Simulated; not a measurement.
**Single-point calculation of HfH$_{4}$ (charge −1)**

HfH$_{4}$, charge −1, multiplicity 2, computed with UKS LC-wPBE with omega 0.3 1/bohr/def2-TZVP.

The geometry comes from this level: B3LYP-D4/def2-TZVP.

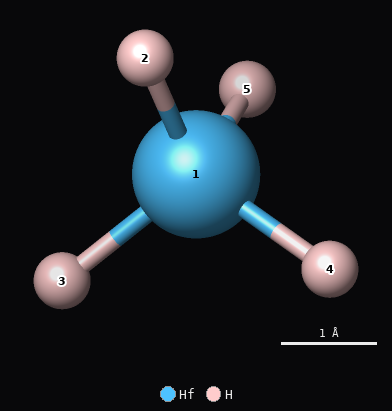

Fig. 1: The structure (ball-and-stick view, seen at a tilt; atoms are numbered from 1 in the order of the input). Sticks mark near contacts. Bond lengths as drawn: H–Hf 1.85 Å.

Input
```yaml
crystal:
  periodic: [false, false, false]
  atoms:
    - {symbol: Hf, position_ang: [0.000070, -0.000018, -0.000069]}
    - {symbol: H, position_ang: [0.010219, -0.017394, 1.847307]}
    - {symbol: H, position_ang: [1.738426, 0.010414, -0.625748]}
    - {symbol: H, position_ang: [-0.878265, 1.511978, -0.596453]}
    - {symbol: H, position_ang: [-0.870450, -1.504990, -0.625037]}
basis:
  gaussian: {orbitals: def2-TZVP, initial_orbitals: start.molden}
total_charge: -1
magnetization: {spin_polarized: true, initial_magnetization: 1}
hamiltonian: {xc: {name: LC-wPBE, parameters: {omega: 0.3/bohr}}}
scf: {omitted_lower_state_checks: [starts]}
output: {orbitals: {seedname: orbitals}}
```

Run on 4 threads of Arm Neoverse V1, 95 GiB of memory available, shared host.

Command:
```bash
dft run in.yaml --threads 4 --pin off --events-out ev --progress --plain --max-ram 3916MiB
```

What the program printed
```
Functional definition: LC-wPBE
  name "LC-wPBE"
  cite "Vydrov & Scuseria, J. Chem. Phys. 125, 234109 (2006) doi:10.1063/1.2409292"
  cite "Heyd & Scuseria, J. Chem. Phys. 120, 7274 (2004) doi:10.1063/1.1668634"
  cite "Ernzerhof & Perdew, J. Chem. Phys. 109, 3313 (1998) doi:10.1063/1.476928"
  cite "Perdew, Burke & Ernzerhof, Phys. Rev. Lett. 77, 3865 (1996) doi:10.1103/PhysRevLett.77.3865"
  parent pbe
  parameter omega = 0.4/bohr
  exchange = pbe_x_sr(omega) + exact_x_lr(omega)
  correlation = pbe_c
  with omega = 0.3/bohr from the input
these checks for a lower state are left out or cut short: starts
521 factors; their error is unknown
164 factors; integrals over basis functions are off by at most 2.3e-5 eV
mean field evaluation 1: about -1370.1660 eV, gradient 2.2e1 eV
mean field evaluation 2: about -1370.2839 eV, gradient 3.0e-1 eV
mean field evaluation 4: about -1370.2792 eV, gradient 5.3e-2 eV
mean field evaluation 8: about -1370.2792 eV, gradient 1.3e-5 eV
mean field -1370.27917366 eV, -50.3568308234 hartree, gradient 2.4e-6 eV, S^2 0.754187; 0 other end points of the search recorded, 0 dependent functions left out
reference -1370.27917367 eV, -50.3568308238 hartree; 9, 8 occupied and 55, 56 virtual orbitals, 521 factors
Total energy: -1370.27917367 eV, -50.3568308238 hartree
Checks for a lower state left out: starts
```

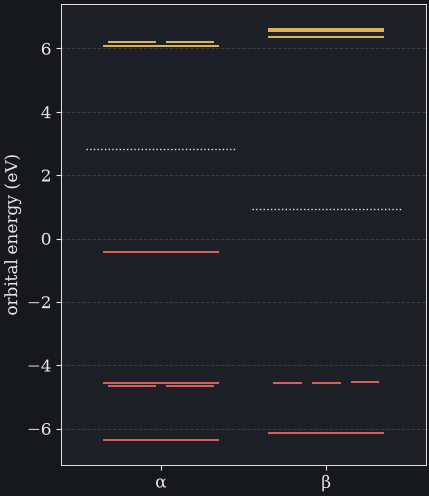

Fig. 2: Orbital energies near the frontier for α and β spins; the dotted line parts filled from empty levels, and levels within 0.02 eV of each other stand side by side. α: highest filled −0.43 eV, lowest empty 6.07 eV, 6.50 eV apart; β: highest filled −4.54 eV, lowest empty 6.37 eV, 10.91 eV apart.

Summary

| quantity | value |
| --- | --- |
| outcome | converged |
| total energy | −1370.2792 eV |
| ⟨S²⟩ | 0.754 |
| SCF solution under orbital rotations | stable |
| HOMO (either spin) | −0.43 eV |
| LUMO (either spin) | 6.07 eV |
| wall time | 1.6 s (CPU time 5.5 s) |
| peak memory | 0.14 GiB |
